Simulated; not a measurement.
# GdTlTe₂: which moments are parallel?

GdTlTe₂ (space group R3̄m, No. 166). Collinear spins, PBEsol+U. Red arrows stand for moments up, blue ones for moments down; the arrows' direction in space is only a way to draw them. Other atoms are drawn small. Thin lines mark a cell that repeats in the calculation.

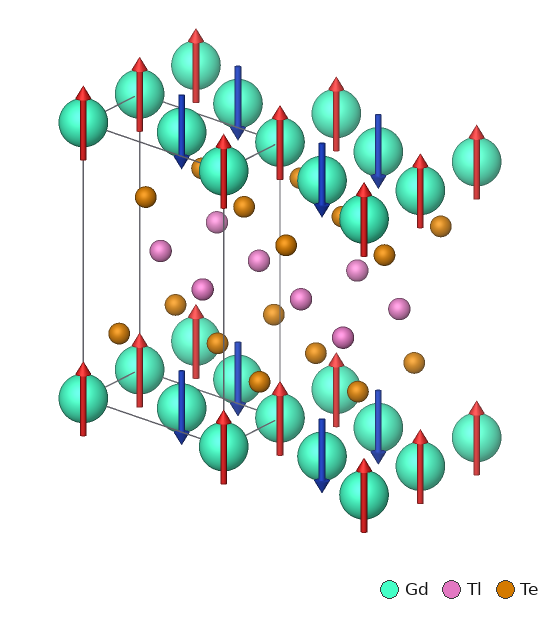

The Gd atoms carry 7.06 μB each, as the program attributes them to the atoms. Counted once each, as many moments point up as down, so the order is antiferromagnetic; the picture shows some atoms more than once. Seen from any one Gd atom, of the 6 Gd at 4.49 Å, 2 are parallel and 4 antiparallel. One run doesn't tell whether another order has a lower energy.

Cost of the run (SCF, PBEsol+U, spin-polarised, GdTlTe2, 8 atoms, k-mesh 8×8×4, cutoff 420 eV): 79 s of wall time on 2 threads of Arm Neoverse V2, shared host.
